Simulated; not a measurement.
**Ba2YCu4O8: geometry relaxation (part 1 of 2)**

- system: Ba2YCu4O8 (Cmmm, 15 atoms in the cell)
- method: DFT PBE, scalar-relativistic, plane waves, PAW, no spin polarisation

The structure derives from an entry of the Crystallography Open Database.

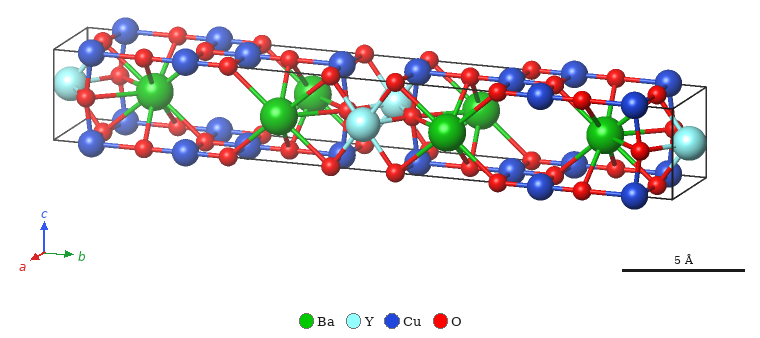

Fig. 1: The input geometry (ball-and-stick view of the cell 2 times as large as that of the calculation, set on its symmetry axes, seen slightly off an axis).

**Input file**
```yaml
crystal:
  lattice:
    - [1.9354, -13.61545, 0.0]
    - [1.9354, 13.61545, 0.0]
    - [0.0, 0.0, 3.8402]
  atoms:
    - { symbol: Ba, position: [0.3640447019, 0.6359552981, 0.5] }
    - { symbol: Ba, position: [0.6359552981, 0.3640447019, 0.5] }
    - { symbol: "Y", position: [0.5, 0.5, 0.5] }
    - { symbol: Cu, position: [0.7867890832, 0.2132109168, 0.0] }
    - { symbol: Cu, position: [0.2132109168, 0.7867890832, 0.0] }
    - { symbol: Cu, position: [0.9386926146, 0.0613073854, 0.0] }
    - { symbol: Cu, position: [0.0613073854, 0.9386926146, 0.0] }
    - { symbol: O, position: [0.8540677046, 0.1459322954, 0.0] }
    - { symbol: O, position: [0.1459322954, 0.8540677046, 0.0] }
    - { symbol: O, position: [0.9478551205, 0.0521448795, 0.5] }
    - { symbol: O, position: [0.0521448795, 0.9478551205, 0.5] }
    - { symbol: O, position: [0.4478193269, 0.5521806731, 0.0] }
    - { symbol: O, position: [0.5521806731, 0.4478193269, 0.0] }
    - { symbol: O, position: [0.2821837428, 0.7178162572, 0.0] }
    - { symbol: O, position: [0.7178162572, 0.2821837428, 0.0] }
basis:
  ecutwfc: 420
  ecutrho_ratio: 4
kpoints:
  mp_grid: { grid: [10, 10, 10] }
hamiltonian:
  xc: pbe
  pseudopotentials: { kind: paw, frozen_core: stored }
scf:
  occupations: { method: gaussian, width: 0.05 }
output:
  forces: true
  stress: true
  eigenvalues: true
  populations: true
  efg:
    contact_densities: true
    quadrupole_moments_barn: { Ba: 0.236, Cu: -0.22, O: -0.02558 }
relax:
  f_tol: 0.01
  max_steps: 40
```

Machine: 2 threads of Intel Xeon @ 2.70GHz, 189 GiB of memory available, shared host.

Command:
```bash
dft run input.yaml --threads 2 --pin off --max-ram 5120MiB --backend cpu --events-out ev --progress --plain --runs-dir out
```

**What the program printed**
```
Warning: output.stress: scf.convergence.dr2_threshold = 1e-7 eV (the SCF's general default) is looser than the 1.5e-9 eV advised for a printed stress (1e-10 eV for each atom of the cell: 15). What an SCF threshold leaves in a stress goes as its square root, and in the free energy as the threshold itself, and one threshold admits the most on a small cell: of the crystals measured, under no hybrid functional and no lock of the moments, on runs that ended without the residual-converged pass, on stresses that held no estimate of that error, the worst erred by over 100 MPa in a component at 1e-7 eV an atom and by under 5 at 1e-10. Every solve of this run answers to scf.convergence.dr2_threshold, and the tensor of one is reported: a single SCF on the reported geometry and on this run's grids (its basis.xc_grid and basis.ecutrho_ratio typed), with scf.convergence.dr2_threshold at 1.5e-9 eV or tighter, prints it and tightens no other solve. Else set scf.convergence.dr2_threshold to 1.5e-9 eV or tighter. The threshold is an SCF's pass mark: one that does not reach it within its budget of iterations ends unconverged, or closes short of it on a stop that the run arms, and scf.convergence.dr2_threshold's page says what that costs each kind of run
basis.fft_grid_basis auto: the FFT boxes are laid along the combinations [[1, 1, 0], [0, 1, 0], [0, 0, 1]] of the cell's own vectors, 3.871, 13.752 and 3.840 Å long. The dense box has 27×96×27 points. Along the cell's own vectors, as sized, it would have 96×96×27, 3.56 times as many. Of the 8 symmetry operations that the crystal satisfies within crystal.symmetry.tolerance (time reversal apart; of a slab, those that keep its plane) the dense box along the cell's own vectors carries 8, and the one as laid loses 4 of those. basis.fft_grid_basis: typed keeps the cell's own vectors: state it where this run's energies or levels are differenced outside the engine with another run's, or held beside a run that keeps those vectors.
Y, Ba: output.efg is read without spin–orbit coupling, which moves field gradients at and beside such atoms by some per cent and up to a factor of two; PAW files take it under magnetization.noncollinear and magnetization.spin_orbit
Engine: dft, x86_64-unknown-linux-gnu
Pseudopotentials: kind: paw
Pseudopotential: Ba, paw, valence charge 10, recommended cutoff 420 eV (normal), Ba.paw
Pseudopotential: Y, paw, valence charge 11, recommended cutoff 420 eV (normal), Y.paw
Pseudopotential: Cu, paw, valence charge 19, recommended cutoff 420 eV (normal), Cu.paw
Pseudopotential: O, paw, valence charge 6, recommended cutoff 420 eV (normal), O.paw
Functional definition: PBE
  parameter kappa = 0.804
  parameter beta = 0.06672455060314922
  exchange = pbe_x(kappa = kappa, mu = beta*pi^2/3)
  correlation = pbe_c(beta = beta)
Crystal: 15 atoms, lattice volume = 202.389 Å³
Basis set: ecut = 420 eV, 3979 PW (Γ), FFT grids on a1+a2, a2, a3, exchange–correlation on 54×192×54 points (8 copies of the dense FFT grid, shifted against one another)
Bands: 93, of which v1, the nominal top of the filled ones, is band 78 counted from 1 (77 counted from 0)
Symmetry: 8 space group operations
Space group: Cmmm (ITA 65), of the structure as read, at distance tolerance 5.9e-5 Å
k-points: 186 of 1000
Non-local potential: Ba, projectors of the file, l = 0: 3, l = 1: 2, l = 2: 2, l = 3: 2
Non-local potential: Y, projectors of the file, l = 0: 3, l = 1: 2, l = 2: 2, l = 3: 1
Non-local potential: Cu, projectors of the file, l = 0: 3, l = 1: 2, l = 2: 3, l = 3: 1
Non-local potential: O, projectors of the file, l = 0: 2, l = 1: 2, l = 2: 1
PAW form: soft (Blöchl's): semilocal exchange-correlation on the pseudo side does not see the compensation charge
PAW one-centre angular grid: Ba, 194 points (default); XC on 64 Gauss nodes
PAW one-centre angular grid: Y, 590 points (default); XC on 64 Gauss nodes
PAW one-centre angular grid: Cu, 590 points (default); XC on 64 Gauss nodes
PAW one-centre angular grid: O, 110 points (default); XC on 64 Gauss nodes
Initial density: superposition of atomic densities (neutral atoms: chi_scale 0, normalization atom), corrected by the library's trained network
Initial wavefunctions: pseudopotential atomic-orbital guess
Functional: x = pbe(κ = 0.804, μ = 0.2195149727645171), c = pbe(β = 0.06672455060314922)
SCF iter   1: F=—  HF=-46793.172693 eV  |F-HF|=—  |Δ(HF+E_count)|=         —  Δρ=2.87e-3  dr2=3.95e-2  ethr=1.77e-3  ⟨swp⟩=5.3  Hψ=71014  notcnv=0  defer=659
preconditioner: auto → LDOS  [metal: Δε(μ)=0.010 eV  Ē_g=12.267 eV  σ=0.050 eV  W_gap=0.11  n_scr=68 (ndim 8)  ℏωp=28.7 eV  f_vac=0.056  D(μ)=3.28/eV (n_scr^D=16)  β→1.0]
SCF iter   2: F=—  HF=-46793.174262 eV  |F-HF|=—  |Δ(HF+E_count)|=   1.57e-3  Δρ=2.19e-3  dr2=2.09e-2  ethr=2.55e-5  ⟨swp⟩=2.3  Hψ=32595  notcnv=0  defer=1656
SCF iter   3: F=—  HF=-46793.173283 eV  |F-HF|=—  |Δ(HF+E_count)|=   9.79e-4  Δρ=4.05e-4  dr2=2.87e-4  ethr=1.35e-5  ⟨swp⟩=1.9  Hψ=20514  notcnv=0  defer=1656
SCF iter   4: F=—  HF=-46793.173119 eV  |F-HF|=—  |Δ(HF+E_count)|=   1.63e-4  Δρ=4.23e-4  dr2=2.41e-4  ethr=1.85e-7  ⟨swp⟩=2.2  Hψ=30014  notcnv=0  defer=1656
SCF iter   5: F=—  HF=-46793.173082 eV  |F-HF|=—  |Δ(HF+E_count)|=   3.71e-5  Δρ=2.26e-4  dr2=8.73e-5  ethr=1.55e-7  ⟨swp⟩=2.1  Hψ=23420  notcnv=0  defer=1656
SCF iter   6: F=—  HF=-46793.173074 eV  |F-HF|=—  |Δ(HF+E_count)|=   7.60e-6  Δρ=1.02e-4  dr2=1.34e-5  ethr=5.63e-8  ⟨swp⟩=2.1  Hψ=27530  notcnv=0  defer=1656
SCF iter   7: F=-46793.173071 eV  HF=-46793.173072 eV  |F-HF|=1.07e-6  |Δ(HF+E_count)|=   2.40e-6  Δρ=3.29e-5  dr2=1.46e-6  ethr=1.61e-9  ⟨swp⟩=11.2  Hψ=98729  notcnv=0
SCF 1 converged in 7 iterations: F = -46793.173071 eV  dr2 = 1.46e-6
  greatest PAW one-centre occupation: 1.000 electrons in one spin orbital (limit 2), on the Cu atom at site 6 (counted from 0), in its partial waves of l = 0
relax step   1: F+E_penalty+E_count = -46793.17307102 eV  Δ(F+E_penalty+E_count) = +0.000e0 eV  max|allowed force component| = 1.469e-1 eV/Å  Δτ_max = 0.0000 Å  (7 SCF iters, dr2 threshold 2.50e-6 eV, accepted)
Initial density: handed on by an earlier stage of this run
Initial wavefunctions: those handed on with the density
iter 1 solved again at ethr=1.55e-4 eV; its pass at ethr=3.10e-3 eV (dr2=2.41e-1 eV) is discarded
SCF iter   1: F=—  HF=-46793.182972 eV  |F-HF|=—  |Δ(HF+E_count)|=         —  Δρ=6.42e-3  dr2=2.41e-1  ethr=1.55e-4  ⟨swp⟩=1.0  Hψ=42079  notcnv=0  defer=1810
preconditioner: auto → LDOS  [metal: Δε(μ)=0.002 eV  Ē_g=12.265 eV  σ=0.050 eV  W_gap=0.03  n_scr=68 (ndim 8)  ℏωp=28.7 eV  f_vac=0.055  D(μ)=4.58/eV (n_scr^D=30)  β→1.0]
SCF iter   2: F=—  HF=-46793.173887 eV  |F-HF|=—  |Δ(HF+E_count)|=   9.09e-3  Δρ=1.58e-3  dr2=4.55e-3  ethr=1.55e-4  ⟨swp⟩=1.8  Hψ=16153  notcnv=0  defer=1810
SCF iter   3: F=—  HF=-46793.175287 eV  |F-HF|=—  |Δ(HF+E_count)|=   1.40e-3  Δρ=1.35e-3  dr2=2.93e-3  ethr=2.94e-6  ⟨swp⟩=2.0  Hψ=30551  notcnv=0  defer=1810
SCF iter   4: F=—  HF=-46793.174574 eV  |F-HF|=—  |Δ(HF+E_count)|=   7.13e-4  Δρ=5.65e-4  dr2=5.55e-4  ethr=1.89e-6  ⟨swp⟩=2.0  Hψ=30215  notcnv=0  defer=1810
SCF iter   5: F=—  HF=-46793.174408 eV  |F-HF|=—  |Δ(HF+E_count)|=   1.66e-4  Δρ=1.52e-4  dr2=4.87e-5  ethr=3.58e-7  ⟨swp⟩=2.2  Hψ=29761  notcnv=0  defer=1810
SCF iter   6: F=—  HF=-46793.174429 eV  |F-HF|=—  |Δ(HF+E_count)|=   2.04e-5  Δρ=5.30e-5  dr2=5.45e-6  ethr=3.14e-8  ⟨swp⟩=2.4  Hψ=27814  notcnv=0  defer=1810
SCF iter   7: F=—  HF=-46793.174431 eV  |F-HF|=—  |Δ(HF+E_count)|=   1.94e-6  Δρ=3.00e-5  dr2=1.76e-6  ethr=8.70e-10  ⟨swp⟩=12.0  Hψ=83669  notcnv=0
SCF iter   8: F=-46793.174431 eV  HF=-46793.174431 eV  |F-HF|=4.36e-8  |Δ(HF+E_count)|=   1.54e-7  Δρ=7.65e-6  dr2=9.67e-8  ethr=8.70e-10  ⟨swp⟩=4.8  Hψ=57145  notcnv=0
SCF 2 converged in 8 iterations: F = -46793.174431 eV  dr2 = 9.67e-8
relax step   2: F+E_penalty+E_count = -46793.17443060 eV  Δ(F+E_penalty+E_count) = -1.360e-3 eV  max|allowed force component| = 9.208e-2 eV/Å  Δτ_max = 0.0138 Å  (8 SCF iters, dr2 threshold 1.35e-6 eV, accepted)
SCF iter   1: F=—  HF=-46793.179949 eV  |F-HF|=—  |Δ(HF+E_count)|=         —  Δρ=2.98e-3  dr2=6.69e-2  ethr=8.30e-4  ⟨swp⟩=2.4  Hψ=22360  notcnv=0  defer=1765
preconditioner: auto → LDOS  [metal: Δε(μ)=0.002 eV  Ē_g=12.263 eV  σ=0.050 eV  W_gap=0.02  n_scr=68 (ndim 8)  ℏωp=28.7 eV  f_vac=0.056  D(μ)=3.40/eV (n_scr^D=16)  β→1.0]
SCF iter   2: F=—  HF=-46793.177995 eV  |F-HF|=—  |Δ(HF+E_count)|=   1.95e-3  Δρ=1.57e-3  dr2=1.96e-2  ethr=4.32e-5  ⟨swp⟩=1.8  Hψ=20982  notcnv=0  defer=1769
SCF iter   3: F=—  HF=-46793.176404 eV  |F-HF|=—  |Δ(HF+E_count)|=   1.59e-3  Δρ=2.32e-4  dr2=7.66e-5  ethr=1.26e-5  ⟨swp⟩=2.0  Hψ=19347  notcnv=0  defer=1769
SCF iter   4: F=—  HF=-46793.176302 eV  |F-HF|=—  |Δ(HF+E_count)|=   1.02e-4  Δρ=2.56e-4  dr2=1.57e-4  ethr=4.94e-8  ⟨swp⟩=2.0  Hψ=29981  notcnv=0  defer=1769
SCF iter   5: F=—  HF=-46793.176296 eV  |F-HF|=—  |Δ(HF+E_count)|=   6.27e-6  Δρ=5.40e-5  dr2=3.15e-6  ethr=4.94e-8  ⟨swp⟩=2.0  Hψ=24072  notcnv=0  defer=1769
SCF iter   6: F=—  HF=-46793.176297 eV  |F-HF|=—  |Δ(HF+E_count)|=   1.15e-6  Δρ=2.40e-5  dr2=8.11e-7  ethr=3.42e-10  ⟨swp⟩=12.9  Hψ=88259  notcnv=0
SCF iter   7: F=-46793.176297 eV  HF=-46793.176297 eV  |F-HF|=1.49e-7  |Δ(HF+E_count)|=   1.27e-7  Δρ=1.19e-5  dr2=2.13e-7  ethr=3.42e-10  ⟨swp⟩=5.1  Hψ=68630  notcnv=0
SCF 3 converged in 7 iterations: F = -46793.176297 eV  dr2 = 2.13e-7
relax step   3: F+E_penalty+E_count = -46793.17629715 eV  Δ(F+E_penalty+E_count) = -1.867e-3 eV  max|allowed force component| = 4.430e-2 eV/Å  Δτ_max = 0.0143 Å  (7 SCF iters, dr2 threshold 5.30e-7 eV, accepted)
SCF iter   1: F=—  HF=-46793.177300 eV  |F-HF|=—  |Δ(HF+E_count)|=         —  Δρ=1.60e-3  dr2=1.35e-2  ethr=3.91e-5  ⟨swp⟩=1.9  Hψ=22048  notcnv=0  defer=1667
preconditioner: auto → LDOS  [metal: Δε(μ)=0.007 eV  Ē_g=12.261 eV  σ=0.050 eV  W_gap=0.08  n_scr=68 (ndim 8)  ℏωp=28.7 eV  f_vac=0.056  D(μ)=3.85/eV (n_scr^D=22)  β→1.0]
SCF iter   2: F=—  HF=-46793.176718 eV  |F-HF|=—  |Δ(HF+E_count)|=   5.82e-4  Δρ=3.41e-4  dr2=4.09e-4  ethr=8.73e-6  ⟨swp⟩=1.0  Hψ=19905  notcnv=0  defer=1642
SCF iter   3: F=—  HF=-46793.176719 eV  |F-HF|=—  |Δ(HF+E_count)|=   9.18e-7  Δρ=2.20e-4  dr2=1.24e-4  ethr=2.64e-7  ⟨swp⟩=2.0  Hψ=24778  notcnv=0  defer=1642
SCF iter   4: F=—  HF=-46793.176696 eV  |F-HF|=—  |Δ(HF+E_count)|=   2.23e-5  Δρ=1.06e-4  dr2=2.02e-5  ethr=7.99e-8  ⟨swp⟩=2.0  Hψ=24740  notcnv=0  defer=1642
SCF iter   5: F=—  HF=-46793.176695 eV  |F-HF|=—  |Δ(HF+E_count)|=   1.33e-6  Δρ=2.79e-5  dr2=8.39e-7  ethr=1.30e-8  ⟨swp⟩=2.0  Hψ=29728  notcnv=0  defer=1642
SCF iter   6: F=-46793.176696 eV  HF=-46793.176696 eV  |F-HF|=1.64e-7  |Δ(HF+E_count)|=   6.51e-7  Δρ=1.37e-5  dr2=2.92e-7  ethr=2.93e-10  ⟨swp⟩=10.2  Hψ=77353  notcnv=0
SCF 4 converged in 6 iterations: F = -46793.176696 eV  dr2 = 2.92e-7
relax step   4: F+E_penalty+E_count = -46793.17669561 eV  Δ(F+E_penalty+E_count) = -3.985e-4 eV  max|allowed force component| = 2.390e-2 eV/Å  Δτ_max = 0.0035 Å  (6 SCF iters, dr2 threshold 4.54e-7 eV, accepted)
SCF iter   1: F=—  HF=-46793.177184 eV  |F-HF|=—  |Δ(HF+E_count)|=         —  Δρ=1.19e-3  dr2=5.33e-3  ethr=1.47e-4  ⟨swp⟩=2.0  Hψ=22357  notcnv=0  defer=1759
preconditioner: auto → LDOS  [metal: Δε(μ)=0.007 eV  Ē_g=12.261 eV  σ=0.050 eV  W_gap=0.08  n_scr=68 (ndim 8)  ℏωp=28.7 eV  f_vac=0.056  D(μ)=3.80/eV (n_scr^D=20)  β→1.0]
SCF iter   2: F=—  HF=-46793.176962 eV  |F-HF|=—  |Δ(HF+E_count)|=   2.22e-4  Δρ=2.57e-4  dr2=4.23e-4  ethr=3.44e-6  ⟨swp⟩=1.0  Hψ=19908  notcnv=0  defer=1751
SCF iter   3: F=—  HF=-46793.176981 eV  |F-HF|=—  |Δ(HF+E_count)|=   1.97e-5  Δρ=1.58e-4  dr2=5.65e-5  ethr=2.73e-7  ⟨swp⟩=2.0  Hψ=25958  notcnv=0  defer=1751
SCF iter   4: F=—  HF=-46793.176843 eV  |F-HF|=—  |Δ(HF+E_count)|=   1.38e-4  Δρ=5.06e-5  dr2=5.34e-6  ethr=3.65e-8  ⟨swp⟩=2.0  Hψ=28918  notcnv=0  defer=1751
SCF iter   5: F=—  HF=-46793.176844 eV  |F-HF|=—  |Δ(HF+E_count)|=   1.83e-7  Δρ=2.32e-5  dr2=7.32e-7  ethr=3.45e-9  ⟨swp⟩=2.0  Hψ=29005  notcnv=0  defer=1751
SCF iter   6: F=—  HF=-46793.176844 eV  |F-HF|=—  |Δ(HF+E_count)|=   2.89e-8  Δρ=1.13e-5  dr2=1.94e-7  ethr=8.53e-11  ⟨swp⟩=10.7  Hψ=79515  notcnv=0
SCF iter   7: F=-46793.176844 eV  HF=-46793.176844 eV  |F-HF|=1.58e-8  |Δ(HF+E_count)|=   2.33e-8  Δρ=3.68e-6  dr2=2.34e-8  ethr=8.53e-11  ⟨swp⟩=4.1  Hψ=59995  notcnv=0
SCF 5 converged in 7 iterations: F = -46793.176844 eV  dr2 = 2.34e-8
relax step   5: F+E_penalty+E_count = -46793.17684358 eV  Δ(F+E_penalty+E_count) = -1.480e-4 eV  max|allowed force component| = 1.824e-2 eV/Å  Δτ_max = 0.0063 Å  (7 SCF iters, dr2 threshold 1.32e-7 eV, accepted)
SCF iter   1: F=—  HF=-46793.177302 eV  |F-HF|=—  |Δ(HF+E_count)|=         —  Δρ=1.17e-3  dr2=7.78e-3  ethr=4.61e-6  ⟨swp⟩=1.8  Hψ=25839  notcnv=0  defer=1732
preconditioner: auto → LDOS  [metal: Δε(μ)=0.007 eV  Ē_g=12.259 eV  σ=0.050 eV  W_gap=0.08  n_scr=68 (ndim 8)  ℏωp=28.7 eV  f_vac=0.056  D(μ)=3.88/eV (n_scr^D=22)  β→1.0]
SCF iter   2: F=—  HF=-46793.176981 eV  |F-HF|=—  |Δ(HF+E_count)|=   3.20e-4  Δρ=2.88e-4  dr2=3.97e-4  ethr=4.61e-6  ⟨swp⟩=1.0  Hψ=19902  notcnv=0  defer=1699
SCF iter   3: F=—  HF=-46793.177015 eV  |F-HF|=—  |Δ(HF+E_count)|=   3.31e-5  Δρ=1.55e-4  dr2=3.63e-5  ethr=2.56e-7  ⟨swp⟩=2.0  Hψ=24294  notcnv=0  defer=1699
SCF iter   4: F=—  HF=-46793.176901 eV  |F-HF|=—  |Δ(HF+E_count)|=   1.13e-4  Δρ=9.70e-5  dr2=1.55e-5  ethr=2.34e-8  ⟨swp⟩=2.0  Hψ=29942  notcnv=0  defer=1699
SCF iter   5: F=—  HF=-46793.176901 eV  |F-HF|=—  |Δ(HF+E_count)|=   2.01e-7  Δρ=2.66e-5  dr2=1.12e-6  ethr=9.98e-9  ⟨swp⟩=2.0  Hψ=29278  notcnv=0  defer=1699
SCF iter   6: F=—  HF=-46793.176902 eV  |F-HF|=—  |Δ(HF+E_count)|=   5.24e-7  Δρ=1.06e-5  dr2=2.02e-7  ethr=7.23e-10  ⟨swp⟩=2.4  Hψ=27587  notcnv=0  defer=1699
SCF iter   7: F=-46793.176902 eV  HF=-46793.176902 eV  |F-HF|=2.86e-8  |Δ(HF+E_count)|=   1.33e-8  Δρ=4.71e-6  dr2=3.34e-8  ethr=6.45e-11  ⟨swp⟩=9.9  Hψ=69314  notcnv=0
SCF 6 converged in 7 iterations: F = -46793.176902 eV  dr2 = 3.34e-8
relax step   6: F+E_penalty+E_count = -46793.17690163 eV  Δ(F+E_penalty+E_count) = -5.806e-5 eV  max|allowed force component| = 2.470e-3 eV/Å  Δτ_max = 0.0015 Å  (7 SCF iters, accepted)
```

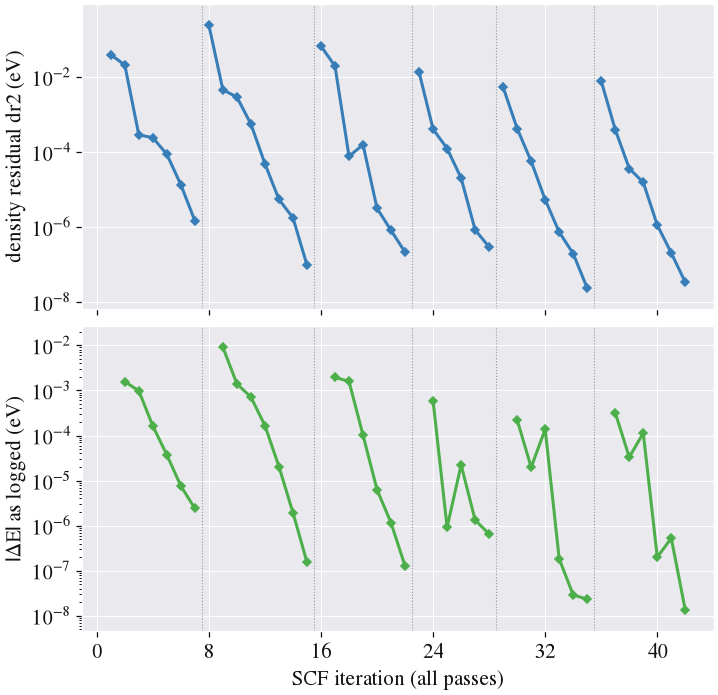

Fig. 2: Convergence of the self-consistent field: density residual dr2 and size of the energy change against the SCF iteration. The dotted lines part the SCF passes of the relaxation: geometry steps, rejected trials and re-solves on a re-selected basis. The 6 passes take 6 to 8 iterations each, 42 in all.

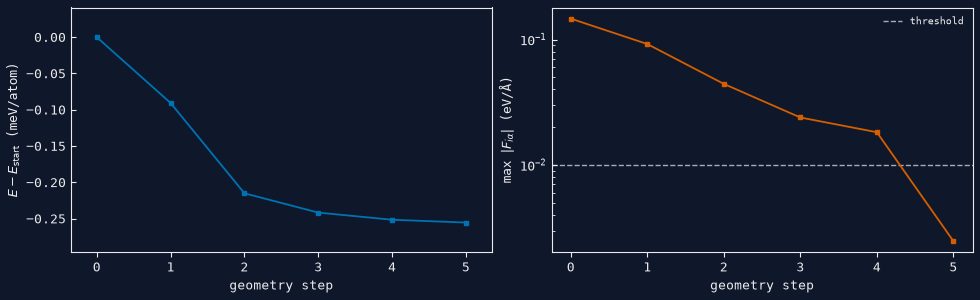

Fig. 3: Progress of the relaxation, step by step (the first geometry is step 0 here and step 1 in the log). After 5 geometry steps the energy has fallen by 0.3 meV per atom. The largest force component goes from 0.15 to 0.0025 eV/Å. The largest moves, 0.014 Å, are those of O8 and O9. By element the largest moves are O 0.014 Å, Cu 0.012 Å, Ba 0.002 Å. Y stays in place. The lattice vectors keep their values. Distances before and after: Cu6–O8 2.304 → 2.279 Å, Cu4–O15 1.878 → 1.889 Å, Cu4–O8 1.832 → 1.842 Å, Ba1–O14 2.942 → 2.935 Å. The space group stays Cmmm (No. 65). (Atoms are counted from 1 in the order of the input.)

```
SCF converged after 7 iterations
Free energy (F): -46793.176902 eV
Harris-Foulkes:  -46793.176902 eV  (|F-HF|=2.86e-8)
Internal energy: -46793.172458 eV  (E = F + TS)
E sigma→0 (E₀):  -46793.174680 eV
Entropy (-TS):   -0.004444 eV (-0.296 meV/atom)
Fermi energy:    10.323489 eV
--- Per-component energies (eV) ---
  E_band       = -1944.606583
  E_kinetic    = 3234.350660
  E_local      = -26683.184080  (includes V_loc(G=0)·N_el)
  E_nonlocal   = 2097.160750
  E_hartree    = 11639.177725
  E_xc         = -1461.338984
  E_vxc        = -1690.266684  (∫ρ·V_xc dr)
  E_paw        = -21173.592522  (= ΣΔE_a)
  E_vpaw       = -2181.063038  (= ΣTr[D̂ρ^β])
  E_aug_tail   = 0.020929  (compensation charges beyond the density's cutoff)
  E_ewald      = -14445.766937
  E_smearing   = -0.004444  (= −TS)
  E_closure    = 0.000000  (closes the sum)
  Σ components = -46793.176902   (vs F -46793.176902, Δ=0.00e0)
--- Forces (eV/Å), atoms counted from 1 ---
  atom   1  Ba     0.00000000     0.00020305     0.00000000
  atom   2  Ba     0.00000000    -0.00020305     0.00000000
  atom   3  Y      0.00000000     0.00000000     0.00000000
  atom   4  Cu     0.00000000     0.00152784     0.00000000
  atom   5  Cu     0.00000000    -0.00152784     0.00000000
  atom   6  Cu     0.00000000     0.00008281     0.00000000
  atom   7  Cu     0.00000000    -0.00008281     0.00000000
  atom   8  O      0.00000000     0.00106671     0.00000000
  atom   9  O      0.00000000    -0.00106671     0.00000000
  atom  10  O      0.00000000    -0.00032611     0.00000000
  atom  11  O      0.00000000     0.00032611     0.00000000
  atom  12  O      0.00000000    -0.00065008     0.00000000
  atom  13  O      0.00000000     0.00065008     0.00000000
  atom  14  O      0.00000000    -0.00247048     0.00000000
  atom  15  O      0.00000000     0.00247048     0.00000000
  max |Σ_I F_I| component: 0.00e0 eV/Å
--- Stress (GPa, compression-positive) ---
        3.311469       0.000000       0.000000
        0.000000       2.002635       0.000000
        0.000000       0.000000       2.800276
  P = ⅓ Tr σ = 2.7048 GPa (27.048 kbar)
```

Timing: the PBE relaxation behind this (15 atoms in its input) needed 16 min on 2 threads of Intel Xeon at 2.7 GHz. The machine was shared, so the time is rough. The program was a development build.
